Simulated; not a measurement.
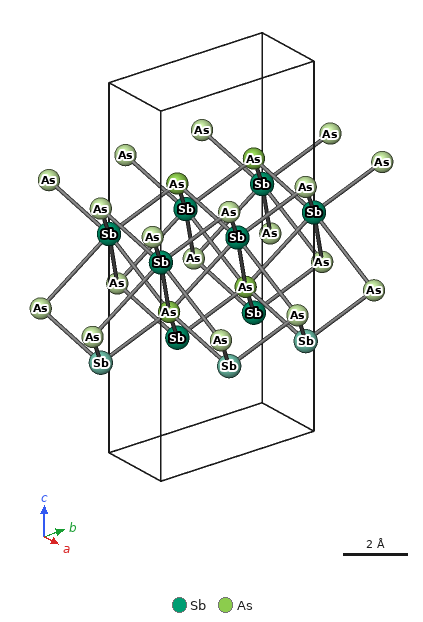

*The input geometry (ball-and-stick view of the 1 × 2 repeat of the cell, with the vacuum cut short, seen slightly off an axis; neighbours outside the cell are drawn fainter).*

**Run report: SbAs, single-point calculation**

- system: SbAs (slab, 4 atoms in the cell)
- method: DFT PBE+D3(BJ), scalar-relativistic, plane waves, PAW, no spin polarisation

The structure derives from a Materials Project entry. It belongs to a series of runs on one base structure; here: clean surface.

The input:
```yaml
crystal:
  lattice:
    - [4.06542824, 0.0, 0.0]
    - [-2.03271412, 3.52076414, 0.0]
    - [0.0, 0.0, 22.1088173877]
  atoms:
    - { symbol: Sb, position: [0.333333333, 0.666666666, 0.3868415052] }
    - { symbol: As, position: [0.666666667, 0.333333333, 0.450825794] }
    - { symbol: Sb, position: [0.0, 0.0, 0.549402013] }
    - { symbol: As, position: [0.333333333, 0.666666666, 0.6129306878] }
basis:
  ecutwfc: 420
  fft_grid_basis: typed
kpoints:
  mp_grid: { grid: [21, 21, 1] }
hamiltonian:
  xc: pbe
  dispersion: d3bj
scf:
  occupations: { method: gaussian, width: 0.05 }
output:
  forces: true
  eigenvalues: true
  band_densities:
    - { e_range: [-2.0, -1.0] }
    - { e_range: [-1.0, -0.5] }
    - { e_range: [-0.5, -0.25] }
    - { e_range: [-0.25, 0.0] }
    - { e_range: [0.0, 0.25] }
    - { e_range: [0.25, 0.5] }
    - { e_range: [0.5, 1.0] }
    - { e_range: [1.0, 1.5] }
  band_residual_tolerance: 1.0e-05
  write_potential: true
  elf: true
  write_density: true
  volumetric_format: npy
efield:
  axis: 3
  dipole_correction: true
  ramp_width: 0.04
checkpoint:
  read: start.run
  write: ck
  compress: false
  write_wavefunctions: false
  write_every: 100000
```

Command:
```bash
dft run input.yaml --threads 1 --pin off --max-ram 2211MiB --backend cpu --events-out ev --progress --plain --runs-dir out
```

What the program printed:
```
Engine: dft, aarch64-unknown-linux-gnu
Pseudopotentials: kind: paw
Pseudopotential: Sb, paw, valence charge 15, recommended cutoff 420 eV (normal), Sb.paw
Pseudopotential: As, paw, valence charge 15, recommended cutoff 420 eV (normal), As.paw
Functional definition: PBE
  parameter kappa = 0.804
  parameter beta = 0.06672455060314922
  exchange = pbe_x(kappa = kappa, mu = beta*pi^2/3)
  correlation = pbe_c(beta = beta)
Crystal: 4 atoms, lattice volume = 316.453 Å³
Basis set: ecut = 420 eV, 6169 PW (Γ), exchange–correlation on 60×60×300 points (8 copies of the dense FFT grid, shifted against one another)
Bands: 36, of which v1, the nominal top of the filled ones, is band 30 counted from 1 (29 counted from 0)
Symmetry: 6 space group operations
Space group: P3m1 (ITA 156), of the structure as read, at distance tolerance 6.8e-5 Å
k-points: 48 of 441 (time reversal used)
Non-local potential: Sb, projectors of the file, l = 0: 2, l = 1: 2, l = 2: 2, l = 3: 2
Non-local potential: As, projectors of the file, l = 0: 2, l = 1: 2, l = 2: 3, l = 3: 1
PAW form: soft (Blöchl's): semilocal exchange-correlation on the pseudo side does not see the compensation charge
PAW one-centre angular grid: Sb, 590 points (default); XC on 64 Gauss nodes
PAW one-centre angular grid: As, 590 points (default); XC on 64 Gauss nodes
Initial density: read from a saved state, or passed on in memory by an earlier SCF of this step, an earlier step, the calling program or the single point that the run made first
Stability of the state it starts from, as read at its close in the unpolarized treatment: not read negative (Ritz values of 1 − χ₀K, real part plus size of imaginary part, from 0.99 to 1.3, by its mixing steps under the symmetry group of the SCF that read it)
Initial wavefunctions: pseudopotential atomic-orbital guess
Functional: x = pbe(κ = 0.804, μ = 0.2195149727645171), c = pbe(β = 0.06672455060314922)
iter 1 solved again at ethr=4.74e-6 eV; its pass at ethr=3.10e-3 eV (dr2=2.84e-3 eV) is discarded
SCF iter   1: F=—  HF=-22682.277951 eV  |F-HF|=—  |Δ(HF+E_count)|=         —  Δρ=1.90e-4  dr2=1.30e-3  ethr=4.74e-6  p=-0.040 e·Å  D=-2.30e-2 V/Å  ΔV_dip=0.51 eV  dr2_dipole=4.40e-4  V_vac-E_F(+/−)=4.58/4.08 eV  ⟨swp⟩=3.2  Hψ=12033  notcnv=0
efield: sawtooth ramp at fractional position 0.9800 (handed on by an earlier solve), width 0.0400; the density the first Hamiltonian is built on has a dipole p = -0.040 e·Å; the dipole correction subtracts the counter field D = -2.30e-2 V/Å, which shifts the + side's vacuum level by +0.51 eV against the − side's; the planar-averaged density in the ramp window peaks in size at 3.0e-7 e/Å³
preconditioner: auto → LDOS  [insulator: Δε(μ)=0.168 eV  Ē_g=8.097 eV  σ=0.050 eV  W_gap=0.91  n_scr=56 (ndim 8)  ℏωp=9.3 eV  f_vac=0.617  D(μ)=0.25/eV (n_scr^D=2)  ε∞_Penn≈2.3  β→1.0]
SCF iter   2: F=—  HF=-22682.279520 eV  |F-HF|=—  |Δ(HF+E_count)|=   1.57e-3  Δρ=5.73e-4  dr2=2.28e-2  ethr=2.17e-6  p=-0.030 e·Å  D=-1.69e-2 V/Å  ΔV_dip=0.37 eV  dr2_dipole=8.94e-3  V_vac-E_F(+/−)=4.52/4.15 eV  ⟨swp⟩=2.0  Hψ=2942  notcnv=0  recentre
SCF iter   3: F=—  HF=-22682.277854 eV  |F-HF|=—  |Δ(HF+E_count)|=   1.67e-3  Δρ=1.13e-4  dr2=5.73e-4  ethr=2.17e-6  p=-0.040 e·Å  D=-2.26e-2 V/Å  ΔV_dip=0.50 eV  dr2_dipole=2.23e-4  V_vac-E_F(+/−)=4.58/4.08 eV  ⟨swp⟩=2.0  Hψ=2671  notcnv=0
SCF iter   4: F=—  HF=-22682.277801 eV  |F-HF|=—  |Δ(HF+E_count)|=   5.31e-5  Δρ=2.14e-5  dr2=1.80e-6  ethr=9.55e-7  p=-0.038 e·Å  D=-2.17e-2 V/Å  ΔV_dip=0.48 eV  dr2_dipole=1.21e-9  V_vac-E_F(+/−)=4.58/4.10 eV  ⟨swp⟩=1.1  Hψ=1733  notcnv=0
SCF iter   5: F=—  HF=-22682.277820 eV  |F-HF|=—  |Δ(HF+E_count)|=   1.90e-5  Δρ=6.89e-6  dr2=6.21e-7  ethr=3.00e-9  p=-0.038 e·Å  D=-2.16e-2 V/Å  ΔV_dip=0.48 eV  dr2_dipole=4.91e-9  V_vac-E_F(+/−)=4.57/4.10 eV  ⟨swp⟩=3.5  Hψ=3459  notcnv=0
SCF iter   6: F=—  HF=-22682.277820 eV  |F-HF|=—  |Δ(HF+E_count)|=   1.49e-8  Δρ=3.73e-6  dr2=2.53e-7  ethr=1.04e-9  p=-0.038 e·Å  D=-2.16e-2 V/Å  ΔV_dip=0.48 eV  dr2_dipole=4.01e-9  V_vac-E_F(+/−)=4.58/4.10 eV  ⟨swp⟩=2.0  Hψ=1960  notcnv=0
SCF iter   7: F=-22682.277820 eV  HF=-22682.277820 eV  |F-HF|=1.82e-9  |Δ(HF+E_count)|=   2.39e-8  Δρ=1.24e-6  dr2=6.61e-9  ethr=1.67e-10  p=-0.038 e·Å  D=-2.16e-2 V/Å  ΔV_dip=0.48 eV  dr2_dipole=6.98e-10  V_vac-E_F(+/−)=4.58/4.10 eV  ⟨swp⟩=13.8  Hψ=12873  notcnv=0
SCF 1 converged in 7 iterations: F = -22682.277820 eV  dr2 = 6.61e-9
  greatest PAW one-centre occupation: 0.999 electrons in one spin orbital (limit 2), on the As atom at site 1 (counted from 0), in its partial waves of l = 2
```

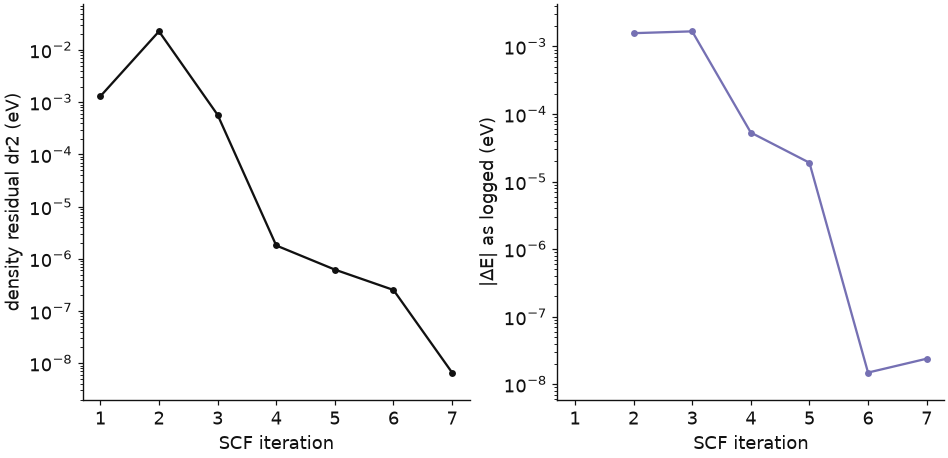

*Convergence of the self-consistent field: density residual dr2 and size of the energy change against the SCF iteration.*

The residual comes down, with one marked jump up, by a factor of about 20, at step 2.

```
NSCF: frozen V_eff on 21 k-points
efield: sawtooth ramp at fractional position 0.9800 (kept from the solve that this one continues, or follows in the run), width 0.0400; the density the first Hamiltonian is built on has a dipole p = -0.038 e·Å; the dipole correction subtracts the counter field D = -2.16e-2 V/Å, which shifts the + side's vacuum level by +0.48 eV against the − side's; the planar-averaged density in the ramp window peaks in size at 3.1e-7 e/Å³
WARN: The input density's exchange-correlation potential varies sharply where the density is thin. Do not read a vacuum level from v_tot or v_xc, or from such a field of the output density. On a cell that repeats whose density bears no net charge and no dipole along the vacuum's axis use v_es (v_loc + v_h of the components); under efield.dipole_correction with no amplitude use v_es + v_field, which holds any external_charges[].barrier, or the levels of the report's work_function block, which leave it out; under a non-zero efield.amplitude the vacuum is tilted and has no level; on a cell that repeats and bears such a dipole with no correction it is tilted too, and efield.dipole_correction with no amplitude gives each side of its ramp a level where efield: is served; in a cell that repeats whose density bears a net charge (total_charge, or a fill off its count) it is curved and has none; of a slab under crystal.periodic whose density bears no net charge use v_es, which has a level on each side, short of where the two are joined; of another it falls or rises all the way out and has none; of a slab beside external_charges read slab_vacuum_level instead, which it has where they leave it neutral. The grid or the basis barely resolves most such structure, and the values can differ between equally converged runs; as a rule a tighter scf.convergence.dr2_threshold does not remove it. Where the density itself ripples (under the LDA too) a higher basis.ecutwfc lessens it. The files hold the spikes' plane waves up to the density's cutoff. Files: v_tot and the like, and their columns of v_z.tsv (output.write_potential); v_xc and the like, and their columns of v_comp_z.tsv (output.write_potential_components); where files of the output density stand in their place, no point of their own thin density is over the threshold below, and this is of outcome.potential() and, of a run that writes arrays (npy), the arrays of these names. Measured: with its Gaussian average of σ = 0.25 Å subtracted twice, the exchange-correlation potential is over 0.1 eV at 3 of the grid points where the equally averaged density (valence and model cores) is under 1e-3 e/Å³, and 0.149 eV at the most among them, at an averaged density of 7.6e-8 e/Å³. See output.write_potential in the manual, Limitations
SCF converged after 7 iterations
Free energy (F): -22682.277820 eV
Harris-Foulkes:  -22682.277820 eV  (|F-HF|=1.82e-9)
Internal energy: -22682.277510 eV  (E = F + TS)
E sigma→0 (E₀):  -22682.277665 eV
Entropy (-TS):   -0.000310 eV (-0.078 meV/atom)
Fermi energy:    0.454242 eV
Dipole field:    D = -0.021652 V/Å  (p = -0.037866 e·Å, saw-weighted, corrected)
Work function:   Φ+ = 4.5757 eV   Φ− = 4.0970 eV
Levels:          The Fermi level and band energies are counted from a zero that moves with the ramp; work functions are not
--- Per-component energies (eV) ---
  E_band       = -1391.492103
  E_kinetic    = 616.137148
  E_local      = -46775.012759  (includes V_loc(G=0)·N_el)
  E_nonlocal   = -617.439919
  E_hartree    = 23127.800140
  E_xc         = -433.591180
  E_vxc        = -348.405426  (∫ρ·V_xc dr)
  E_paw        = -12819.556072  (= ΣΔE_a)
  E_vpaw       = -522.367257  (= ΣTr[D̂ρ^β])
  E_aug_tail   = 0.000013  (compensation charges beyond the density's cutoff)
  E_efield     = 0.000410  (sawtooth field / dipole correction)
  E_vefield    = 0.000820  (∫n·V_field dr)
  E_ewald      = 14220.619946
  E_disp       = -1.235237  (pairwise vdW)
  E_smearing   = -0.000310  (= −TS)
  E_closure    = -0.000000  (closes the sum)
  Σ components = -22682.277820   (vs F -22682.277820, Δ=0.00e0)
--- Forces (eV/Å), atoms counted from 1 ---
  atom   1  Sb    -0.00000000     0.00000000    -0.00673956
  atom   2  As     0.00000000    -0.00000000     0.01403124
  atom   3  Sb     0.00000000     0.00000000    -0.05142198
  atom   4  As     0.00000000    -0.00000000     0.04412609
  max |Σ_I F_I| component: 4.22e-6 eV/Å
--- Band table (eV; the first three rows and the last of 48) ---
  k-point 0: bands = ["-35.6596", "-35.6596", "-35.6400", "-35.6400", "-35.6309", "-35.2977", "-35.2977", "-35.2678", "-35.2678", "-35.2556", "-28.9042", "-28.9042", "-28.9015", "-28.9015", "-28.8664", "-28.8664", "-28.8559", "-28.8365", "-28.8365", "-28.8175", "-12.8854", "-12.0299", "-7.9026", "-5.8871", "-1.2799", "-1.2799", "-1.0487", "-0.8986", "-0.8986", "-0.0047", "0.2957", "1.6607", "1.6607", "2.4440", "2.9382", "2.9382"]
  k-point 1: bands = ["-35.6596", "-35.6596", "-35.6400", "-35.6400", "-35.6309", "-35.2977", "-35.2977", "-35.2678", "-35.2678", "-35.2556", "-28.9042", "-28.9040", "-28.9015", "-28.9013", "-28.8665", "-28.8664", "-28.8558", "-28.8366", "-28.8365", "-28.8174", "-12.8618", "-12.0080", "-7.8962", "-5.9219", "-1.5520", "-1.3572", "-1.2750", "-0.9148", "-0.8973", "0.1907", "0.5616", "1.4288", "1.7148", "2.6768", "2.8948", "2.9908"]
  k-point 2: bands = ["-35.6596", "-35.6596", "-35.6400", "-35.6400", "-35.6308", "-35.2977", "-35.2976", "-35.2678", "-35.2678", "-35.2556", "-28.9044", "-28.9034", "-28.9016", "-28.9007", "-28.8669", "-28.8665", "-28.8554", "-28.8370", "-28.8366", "-28.8170", "-12.7914", "-11.9427", "-7.8797", "-6.0304", "-2.1160", "-1.6583", "-1.5456", "-0.9837", "-0.8844", "0.4024", "0.8034", "1.4746", "1.8590", "2.6004", "3.1356", "3.1843"]
  k-point 47: bands = ["-35.6589", "-35.6589", "-35.6402", "-35.6401", "-35.6302", "-35.2970", "-35.2969", "-35.2679", "-35.2678", "-35.2550", "-28.9020", "-28.8993", "-28.8980", "-28.8953", "-28.8705", "-28.8699", "-28.8503", "-28.8407", "-28.8393", "-28.8117", "-10.5971", "-10.1497", "-9.0297", "-8.9363", "-4.5166", "-4.4158", "-2.9439", "-2.3142", "-1.8666", "-1.4505", "1.9361", "1.9944", "2.6607", "4.3520", "4.5435", "4.8672"]
--- Band densities, each state counted as filled ---
  window                                       electrons  max residual (eV)  cut levels
  e_range: [-2, -1]                             2.344671             3.3e-9           0
  e_range: [-1, -0.5]                           0.571429             2.8e-9           0
  e_range: [-0.5, -0.25]                        0.167800             2.5e-9           0
  e_range: [-0.25, 0]                           0.140590             3.7e-9           0
  e_range: [0, 0.25]                            0.027211             9.3e-7           0
  e_range: [0.25, 0.5]                          0.380952             3.1e-6           0
  e_range: [0.5, 1]                             1.224490             3.4e-6           0
  e_range: [1, 1.5]                             1.405896             2.5e-6           0
```

File band_densities.tsv:
```
# window	n_electrons	max_residual_ev	n_cut_levels
# fermi_ev = 0.454242
# range_zeros_ev = 0.454242
# range_zeros_ev: from where a range's energies are measured, in spin up and in spin down where the run solves two channels
e_range_-2_-1	2.344671	3.293e-9	0
e_range_-1_-0.5	0.571429	2.809e-9	0
e_range_-0.5_-0.25	0.167800	2.469e-9	0
e_range_-0.25_0	0.140590	3.699e-9	0
e_range_0_0.25	0.027211	9.289e-7	0
e_range_0.25_0.5	0.380952	3.130e-6	0
e_range_0.5_1	1.224490	3.400e-6	0
e_range_1_1.5	1.405896	2.488e-6	0
```

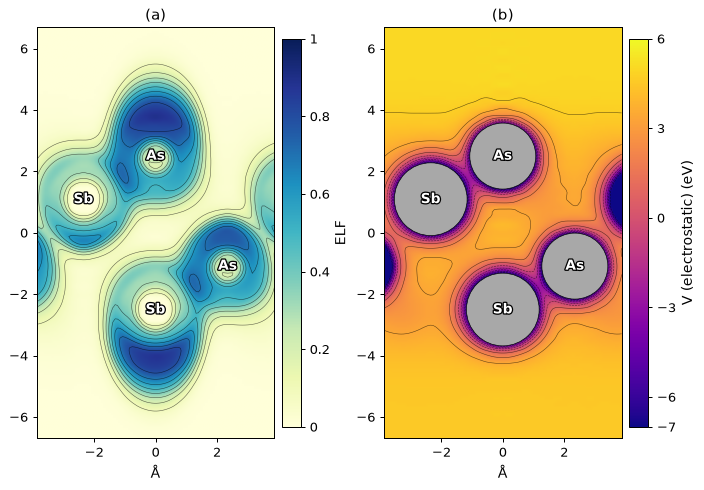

*(a) ELF; (b) electrostatic potential (local pseudopotential plus Hartree) felt by an electron on the (110) plane of the calculation cell, a cut from vacuum to vacuum. Grey discs, where drawn, cover atomic cores.*

The plane passes through Sb and As nuclei. Sb–As (2.74 Å): the ELF peaks at about 0.75 between the atoms, which marks a shared electron pair. In a PAW calculation such maps are meaningful between the atoms, not at the nuclei.

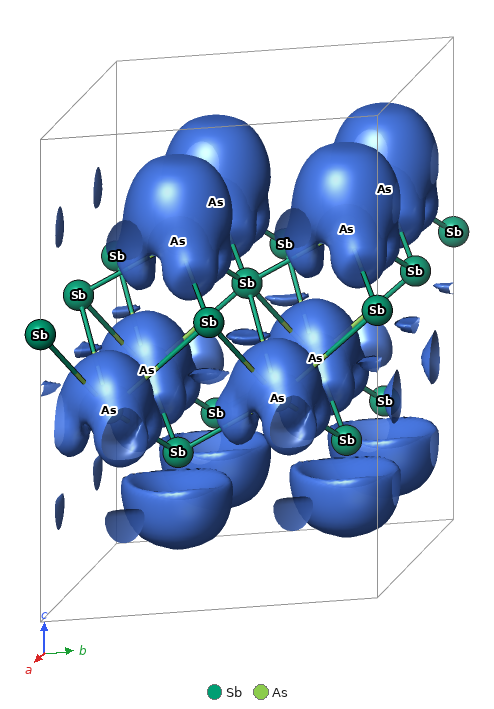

*Isosurface of the electron localisation function at 0.6 (blue), seen slightly off an axis. Only the valence region is drawn (cores and ρ < 0.01 e/Å³ removed). Sticks mark near contacts.*

Counts are for one cell; the picture repeats the cell along the surface.  Values along the shortest contacts: Sb–As (2.74 Å): the ELF peaks at about 0.75 between the atoms, as expected for localised, shared-pair bonding.

Results in brief:

| quantity | value |
| --- | --- |
| outcome | converged |
| electrons treated | 60 |
| free energy | −22682.2778 eV |
| work function, top face | 4.58 eV |
| work function, bottom face | 4.10 eV |
| Fermi energy | 0.454 eV |
| gap on the k-point mesh | none (metallic) |
| work function (upper face) | 4.58 eV |
| largest force (length of the vector) | 0.051 eV/Å |
| hardware | 1 thread of Arm Neoverse V2, 24 GiB of memory available, shared host |
| wall time | 67 s |
| peak memory | 0.68 GiB |

Warnings of the run: the exchange-correlation potential is rough where the density is thin.
